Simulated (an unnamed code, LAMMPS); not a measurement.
# A vacancy of O at several sites of amorphous 42Ga2O3-58Al2O3 (mol %) (95 atoms)

At which site of amorphous 42Ga2O3-58Al2O3 (mol %) (95 atoms) does a vacancy of O cost least, and what about the site decides it?

Calculated with the unnamed code; Kohn-Sham DFT, PBE, PAW (set soft_2), plane waves.

### 1. Set-up

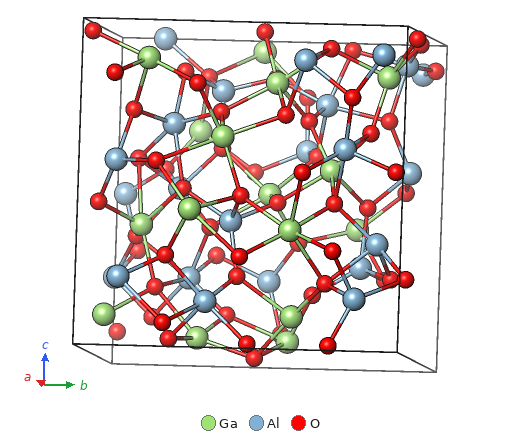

The starting structure, seen slightly off an axis (gallium green, aluminium light blue, oxygen red). Bonds to atoms that aren't drawn are left out. Some periodic images of atoms are drawn too.

The cell holds 95 atoms: 16 Ga, 22 Al and 57 O. Its edges and angles: a = 9.861 Å, b = 9.861 Å, c = 9.861 Å, α = 90.0°, β = 90.0°, γ = 90.0°. 95 atoms (16 Fe, 22 Al, 57 O) placed at random at 3.62 g/cm³, melted at 5000 K for 10 ps at fixed volume with the Morse and Coulomb pair potential with partial charges (Pedone, Malavasi, Menziani, Cormack and Segre, J. Phys. Chem. B 110, 11780 (2006)). Quenched from 5000 K to 300 K at 100 K/ps and fixed volume, held 10 ps at zero pressure, then minimised at fixed cell. Then Fe was replaced by Ga and the cell scaled by 1.006 (the potential has no terms for the new elements, so the cell is a start for a DFT relaxation).

What the set-up can't give: The quench rate of 100 K/ps far exceeds what a furnace or splat quench reaches, so expect more defects and frozen-in strain than in a real sample. The starting topology of bonds comes from the classical model, and needn't be the one that DFT or experiment would give. Only the Γ point is sampled, in a cell whose shortest periodic width is 10 Å.

### 2. Single point at the start

The forces at the start show how far the geometry lies from a minimum of this functional.

input.yaml reads:

```yaml
crystal:
  lattice:
    - [9.86095, 0.0, 0.0]
    - [0.0, 9.86095, 0.0]
    - [0.0, 0.0, 9.86095]
  atoms:
    - { symbol: Ga, position: [0.79368, 0.41592, 0.65944] }
    - { symbol: Ga, position: [0.62177, 0.55777, 0.83701] }
    - { symbol: Ga, position: [0.02011, 0.4423, 0.96581] }
    - { symbol: Ga, position: [0.56867, 0.72635, 0.57529] }
    - { symbol: Ga, position: [0.33239, 0.57878, 0.06159] }
    - { symbol: Ga, position: [0.34091, 0.51108, 0.51143] }
    - { symbol: Ga, position: [0.13946, 0.75945, 0.42038] }
    - { symbol: Ga, position: [0.03093, 0.25335, 0.7184] }
    - { symbol: Ga, position: [0.51504, 0.32225, 0.05669] }
    - { symbol: Ga, position: [0.5157, 0.13989, 0.39933] }
    - { symbol: Ga, position: [0.63784, 0.90277, 0.861] }
    - { symbol: Ga, position: [0.95306, 0.3399, 0.42556] }
    - { symbol: Ga, position: [0.63597, 0.62545, 0.12112] }
    - { symbol: Ga, position: [0.85598, 0.63904, 0.37342] }
    - { symbol: Ga, position: [0.80041, 0.18192, 0.8947] }
    - { symbol: Ga, position: [0.61945, 0.04609, 0.1152] }
    - { symbol: Al, position: [0.06585, 0.58851, 0.66149] }
    - { symbol: Al, position: [0.11592, 0.14614, 0.99331] }
    - { symbol: Al, position: [0.84268, 0.79984, 0.62614] }
    - { symbol: Al, position: [0.62144, 0.42683, 0.41106] }
    - { symbol: Al, position: [0.18908, 0.02268, 0.255] }
    - { symbol: Al, position: [0.33079, 0.67783, 0.78878] }
    - { symbol: Al, position: [0.99944, 0.92883, 0.90943] }
    - { symbol: Al, position: [0.04672, 0.03041, 0.51933] }
    - { symbol: Al, position: [0.87708, 0.67393, 0.8945] }
    - { symbol: Al, position: [0.92179, 0.12263, 0.21561] }
    - { symbol: Al, position: [0.12587, 0.49023, 0.25719] }
    - { symbol: Al, position: [0.34527, 0.94165, 0.58611] }
    - { symbol: Al, position: [0.30934, 0.35356, 0.82679] }
    - { symbol: Al, position: [0.4129, 0.80595, 0.28886] }
    - { symbol: Al, position: [0.34059, 0.92115, 0.91694] }
    - { symbol: Al, position: [0.75686, 0.08526, 0.58335] }
    - { symbol: Al, position: [0.90239, 0.84968, 0.16479] }
    - { symbol: Al, position: [0.53501, 0.2329, 0.70955] }
    - { symbol: Al, position: [0.30647, 0.26621, 0.25126] }
    - { symbol: Al, position: [0.80578, 0.37886, 0.15225] }
    - { symbol: Al, position: [0.29097, 0.2267, 0.52691] }
    - { symbol: Al, position: [0.69599, 0.88868, 0.34543] }
    - { symbol: O, position: [0.17519, 0.90988, 0.53564] }
    - { symbol: O, position: [0.92693, 0.82747, 0.78102] }
    - { symbol: O, position: [0.54154, 0.50422, 0.99718] }
    - { symbol: O, position: [0.7524, 0.74015, 0.21861] }
    - { symbol: O, position: [0.72992, 0.75838, 0.46565] }
    - { symbol: O, position: [0.4197, 0.11306, 0.60743] }
    - { symbol: O, position: [0.38487, 0.33545, 0.4045] }
    - { symbol: O, position: [0.79513, 0.99308, 0.23505] }
    - { symbol: O, position: [0.32389, 0.35809, 0.6497] }
    - { symbol: O, position: [0.21571, 0.58825, 0.3723] }
    - { symbol: O, position: [0.30349, 0.51541, 0.86955] }
    - { symbol: O, position: [0.67887, 0.1255, 0.742] }
    - { symbol: O, position: [0.87716, 0.22293, 0.57586] }
    - { symbol: O, position: [0.75944, 0.00139, 0.97507] }
    - { symbol: O, position: [0.83616, 0.25583, 0.28983] }
    - { symbol: O, position: [0.13666, 0.53308, 0.09476] }
    - { symbol: O, position: [0.67832, 0.72722, 0.94335] }
    - { symbol: O, position: [0.1831, 0.98978, 0.91103] }
    - { symbol: O, position: [0.34784, 0.39078, 0.13827] }
    - { symbol: O, position: [0.98801, 0.789, 0.30531] }
    - { symbol: O, position: [0.14054, 0.3282, 0.33218] }
    - { symbol: O, position: [0.23152, 0.14718, 0.13357] }
    - { symbol: O, position: [0.65195, 0.02219, 0.45843] }
    - { symbol: O, position: [0.9515, 0.49797, 0.28362] }
    - { symbol: O, position: [0.54287, 0.91674, 0.24855] }
    - { symbol: O, position: [0.02592, 0.57907, 0.82824] }
    - { symbol: O, position: [0.88531, 0.34446, 0.81596] }
    - { symbol: O, position: [0.04091, 0.07324, 0.34702] }
    - { symbol: O, position: [0.42732, 0.82424, 0.47255] }
    - { symbol: O, position: [0.78678, 0.476, 0.47991] }
    - { symbol: O, position: [0.97214, 0.27023, 0.07475] }
    - { symbol: O, position: [0.62112, 0.38736, 0.74474] }
    - { symbol: O, position: [0.44053, 0.25063, 0.87631] }
    - { symbol: O, position: [0.3129, 0.10081, 0.37657] }
    - { symbol: O, position: [0.78291, 0.60658, 0.73067] }
    - { symbol: O, position: [0.37216, 0.87548, 0.74303] }
    - { symbol: O, position: [0.82972, 0.51524, 0.02344] }
    - { symbol: O, position: [0.03961, 0.42599, 0.59558] }
    - { symbol: O, position: [0.9505, 0.77994, 0.01742] }
    - { symbol: O, position: [0.14105, 0.16331, 0.59207] }
    [... 11 atom lines left out ...]
    - { symbol: O, position: [0.32942, 0.75083, 0.95937] }
    - { symbol: O, position: [0.61294, 0.27597, 0.50823] }
    - { symbol: O, position: [0.0109, 0.01419, 0.09837] }
    - { symbol: O, position: [0.23442, 0.63942, 0.63692] }
    - { symbol: O, position: [0.51372, 0.18773, 0.2101] }
    - { symbol: O, position: [0.67115, 0.85656, 0.68698] }
kpoints:
  mp_grid: { grid: [1, 1, 1] }
hamiltonian:
  xc: pbe
scf:
  occupations: { method: fixed }
output:
  forces: true
```

Launch:

```
$ dft run input.yaml --threads 4 --pin off --max-ram 8192MiB --backend cpu --events-out ev --progress --plain --runs-dir out
```

Numbers of over 12 decimals in the logs are rounded to 6 here.

Output:

```text
[...]
Pseudopotentials: kind: paw
Pseudopotential: Ga, paw, valence charge 13, recommended cutoff 420 eV (normal), Ga.paw
Pseudopotential: Al, paw, valence charge 3, recommended cutoff 420 eV (normal), Al.paw
Pseudopotential: O, paw, valence charge 6, recommended cutoff 420 eV (normal), O.paw
[... 5 lines on functional and potentials left out ...]
Crystal: 95 atoms, lattice volume = 958.862 Å³
Basis set: ecut = 420 eV, 18805 PW (Γ), exchange–correlation on 144×144×144 points (8 copies of the dense FFT grid, shifted against one another)
Bands: 403, of which v1, the nominal top of the filled ones, is band 308 counted from 1 (307 counted from 0)
Symmetry: 1 space group operations
Space group: P1 (ITA 1), of the structure as read, at distance tolerance 9.9e-5 Å
k-points: 1
[... 7 lines on functional and potentials left out ...]
Initial density: superposition of atomic densities (neutral atoms: chi_scale 0, normalization atom), corrected by the library's trained network
Initial wavefunctions: pseudopotential atomic-orbital guess
[...]
SCF iter   1: F=—  HF=-104775.892373 eV  |F-HF|=—  |Δ(HF+E_count)|=         —  Δρ=2.62e-3  dr2=7.00e-2  ethr=1.77e-3  ⟨swp⟩=5.0  Hψ=1278  notcnv=0  defer=92
preconditioner: auto → Resta (q_TF=auto, 2.534 Å⁻¹)  ε∞=4.0  [insulator: Δε(μ)=2.688 eV  Ē_g=17.199 eV  n_scr=250 (ndim 8)  ℏωp=29.8 eV  f_vac=0.026  ε∞_Penn≈4.0]
[...]
SCF iter   8: F=—  HF=-104775.891129 eV  |F-HF|=—  |Δ(HF+E_count)|=   7.98e-7  Δρ=5.44e-6  dr2=3.10e-7  ethr=2.88e-10  ⟨swp⟩=2.0  Hψ=615  notcnv=0  defer=86
SCF iter   9: F=-104775.891129 eV  HF=-104775.891129 eV  |F-HF|=6.34e-9  |Δ(HF+E_count)|=   1.94e-7  Δρ=2.42e-6  dr2=5.75e-8  ethr=1.62e-11  ⟨swp⟩=4.0  Hψ=1186  notcnv=0
SCF 1 converged in 9 iterations: F = -104775.891129 eV  dr2 = 5.75e-8
[...]
SCF converged after 9 iterations
Free energy (F): -104775.891129 eV
Harris-Foulkes:  -104775.891129 eV  (|F-HF|=6.34e-9)
Internal energy: -104775.891129 eV  (E = F + TS)
E sigma→0 (E₀):  -104775.891129 eV
Fermi energy:    7.345908 eV
--- Per-component energies (eV) ---
[...]
Σ components = -104775.891129   (vs F -104775.891129, Δ=0.00e0)
--- Forces (eV/Å), atoms counted from 1 ---
  atom   1  Ga    -0.09787682     0.36547190     0.88315166
  atom   2  Ga    -0.06441158     0.30817554    -0.81883101
  atom   3  Ga    -0.41736945    -0.06645959     0.10745034
  atom   4  Ga    -0.85698852    -0.37118845     0.38750295
[...]
atom  95  O     -0.04011180     0.14330662    -0.91874037
  max |Σ_I F_I| component: 3.17e-5 eV/Å
```

It took 8.3 s on 4 threads of Intel Xeon Platinum 8559C (Emerald Rapids), shared host; peak memory 1.4 GiB; 25 s of CPU time.

The column dr2 measures how far the density is from self-consistency, as an energy; F and HF (Harris–Foulkes) agree once it is small.

The r.m.s. force at the start is 0.60 eV/Å.

### 3. Relaxation

With the cell held, the atoms are moved downhill towards a nearby minimum.

input.yaml reads:

```yaml
crystal:
  lattice:
    - [9.86095, 0.0, 0.0]
    - [0.0, 9.86095, 0.0]
    - [0.0, 0.0, 9.86095]
  atoms:
    [... the 95 atom lines of step 2 ...]
kpoints:
  mp_grid: { grid: [1, 1, 1] }
hamiltonian:
  xc: pbe
scf:
  occupations: { method: fixed }
output:
  forces: true
relax:
  f_tol: 0.05
  max_steps: 120
```

Output:

```text
[...]
Crystal: 95 atoms, lattice volume = 958.862 Å³
Basis set: ecut = 420 eV, 18805 PW (Γ), exchange–correlation on 144×144×144 points (8 copies of the dense FFT grid, shifted against one another)
Bands: 403, of which v1, the nominal top of the filled ones, is band 308 counted from 1 (307 counted from 0)
Symmetry: 1 space group operations
[...]
k-points: 1
[...]
SCF iter   1: F=—  HF=-104775.892373 eV  |F-HF|=—  |Δ(HF+E_count)|=         —  Δρ=2.62e-3  dr2=7.00e-2  ethr=1.77e-3  ⟨swp⟩=5.0  Hψ=1278  notcnv=0  defer=92
[...]
SCF iter   6: F=-104775.891126 eV  HF=-104775.891124 eV  |F-HF|=1.87e-6  |Δ(HF+E_count)|=   1.30e-5  Δρ=2.67e-5  dr2=6.85e-6  ethr=1.01e-8  ⟨swp⟩=4.0  Hψ=1090  notcnv=0
SCF 1 converged in 6 iterations: F = -104775.891126 eV  dr2 = 6.85e-6
[...]
relax step   1: F+E_penalty+E_count = -104775.89112637 eV  Δ(F+E_penalty+E_count) = +0.000e0 eV  max|allowed force component| = 2.168e0 eV/Å  Δτ_max = 0.0000 Å  (6 SCF iters, dr2 threshold 6.25e-5 eV, accepted)
[...]
relax step   2: F+E_penalty+E_count = -104777.37129939 eV  Δ(F+E_penalty+E_count) = -1.480e0 eV  max|allowed force component| = 9.808e-1 eV/Å  Δτ_max = 0.0656 Å  (6 SCF iters, dr2 threshold 1.00e-4 eV, accepted)
[...]
relax step   3: F+E_penalty+E_count = -104778.25371483 eV  Δ(F+E_penalty+E_count) = -8.824e-1 eV  max|allowed force component| = 3.455e-1 eV/Å  Δτ_max = 0.1163 Å  (7 SCF iters, dr2 threshold 6.01e-5 eV, accepted)
relax step   4: F+E_penalty+E_count = -104778.63847455 eV  Δ(F+E_penalty+E_count) = -3.848e-1 eV  max|allowed force component| = 2.610e-1 eV/Å  Δτ_max = 0.2000 Å  (8 SCF iters, dr2 threshold 1.48e-5 eV, accepted)
relax step   5: F+E_penalty+E_count = -104778.71018858 eV  Δ(F+E_penalty+E_count) = -7.171e-2 eV  max|allowed force component| = 5.360e-1 eV/Å  Δτ_max = 0.2000 Å  (8 SCF iters, dr2 threshold 8.46e-6 eV, accepted)
relax step   6: F+E_penalty+E_count = -104778.77891545 eV  Δ(F+E_penalty+E_count) = -6.873e-2 eV  max|allowed force component| = 3.448e-1 eV/Å  Δτ_max = 0.0449 Å  (6 SCF iters, dr2 threshold 1.00e-4 eV, accepted)
relax step   7: F+E_penalty+E_count = -104778.94445547 eV  Δ(F+E_penalty+E_count) = -1.655e-1 eV  max|allowed force component| = 2.476e-1 eV/Å  Δτ_max = 0.2000 Å  (6 SCF iters, dr2 threshold 4.92e-5 eV, accepted)
relax step   8: F+E_penalty+E_count = -104778.98186223 eV  Δ(F+E_penalty+E_count) = -3.741e-2 eV  max|allowed force component| = 9.865e-2 eV/Å  Δτ_max = 0.1172 Å  (6 SCF iters, dr2 threshold 2.54e-5 eV, accepted)
relax step   9: F+E_penalty+E_count = -104779.00910292 eV  Δ(F+E_penalty+E_count) = -2.724e-2 eV  max|allowed force component| = 2.261e-1 eV/Å  Δτ_max = 0.2000 Å  (9 SCF iters, accepted)
relax step  10: F+E_penalty+E_count = -104778.92873067 eV  Δ(F+E_penalty+E_count) = +8.037e-2 eV  max|allowed force component| = 1.347e0 eV/Å  Δτ_max = 0.1955 Å  (7 SCF iters, dr2 threshold 8.12e-6 eV, rejected (line search))
relax step  11: F+E_penalty+E_count = -104779.06350894 eV  Δ(F+E_penalty+E_count) = -5.441e-2 eV  max|allowed force component| = 1.047e-1 eV/Å  Δτ_max = 0.0978 Å  (9 SCF iters, accepted)
relax step  12: F+E_penalty+E_count = -104779.06524834 eV  Δ(F+E_penalty+E_count) = -1.739e-3 eV  max|allowed force component| = 2.749e-1 eV/Å  Δτ_max = 0.0437 Å  (8 SCF iters, accepted)
relax step  13: F+E_penalty+E_count = -104779.07671961 eV  Δ(F+E_penalty+E_count) = -1.147e-2 eV  max|allowed force component| = 8.011e-2 eV/Å  Δτ_max = 0.0474 Å  (6 SCF iters, dr2 threshold 1.62e-5 eV, accepted)
[...]
relax step  14: F+E_penalty+E_count = -104779.07993426 eV  Δ(F+E_penalty+E_count) = -3.215e-3 eV  max|allowed force component| = 2.929e-2 eV/Å  Δτ_max = 0.0211 Å  (8 SCF iters, accepted)
SCF converged after 8 iterations
Free energy (F): -104779.079934 eV
[...]
Internal energy: -104779.079934 eV  (E = F + TS)
E sigma→0 (E₀):  -104779.079934 eV
Fermi energy:    7.098262 eV
[...]
--- Forces (eV/Å), atoms counted from 1 ---
  atom   1  Ga     0.02051911    -0.02076778    -0.02928505
  atom   2  Ga    -0.00190296    -0.00318631    -0.00372869
  atom   3  Ga     0.02353949     0.00479590     0.01821779
  atom   4  Ga    -0.02159800     0.01214623    -0.00017469
  atom   5  Ga    -0.00855101     0.00953989     0.00458679
  atom   6  Ga    -0.01381341     0.00962651    -0.02272304
  atom   7  Ga     0.01671442     0.01260205     0.00550098
  atom   8  Ga     0.00409403    -0.01126319    -0.00761152
  atom   9  Ga    -0.01166916     0.00519175     0.00593189
  atom  10  Ga    -0.01218909    -0.00997274    -0.00030661
  atom  11  Ga    -0.00865253     0.00190844     0.00196785
  atom  12  Ga    -0.01468001    -0.00195815     0.02598058
  atom  13  Ga    -0.00957995    -0.00638507     0.00574185
  atom  14  Ga     0.02268263     0.00710460    -0.00088359
[...]
atom  94  O      0.01528994    -0.00125464    -0.01013622
  atom  95  O      0.00111715     0.00122242     0.00525606
  max |Σ_I F_I| component: 4.99e-5 eV/Å
--- Relaxed structure (14 steps of the walk, 13 accepted, 0 SCFs on fresh bases) ---
  F+E_penalty+E_count = -104779.07993426 eV   max|allowed force component| = 2.929e-2 eV/Å
  atoms:
    - { symbol: Ga, position: [0.788884, 0.434521, 0.673401] }
    - { symbol: Ga, position: [0.612647, 0.570546, 0.831129] }
    - { symbol: Ga, position: [0.034892, 0.444084, 0.981247] }
    - { symbol: Ga, position: [0.559372, 0.736778, 0.572719] }
[...]
- { symbol: O, position: [0.663575, 0.856224, 0.689758] }
```

Wall time 74 s (4 threads); peak memory 1.4 GiB.

The relaxation converged after 14 steps, 3.19 eV below its start, with a largest force component of 0.029 eV/Å.

(Continued in part 2 of 3.)

[Logs are printed without paths, hosts, clocks, repeated set-up lines and the standing remarks that a program may print on its own settings, such as how far it seeks lower states.]

[Hosts, paths, dates, database ids (printed as entryN), source tags and the programs' standing remarks are cut or masked in the printed files.]
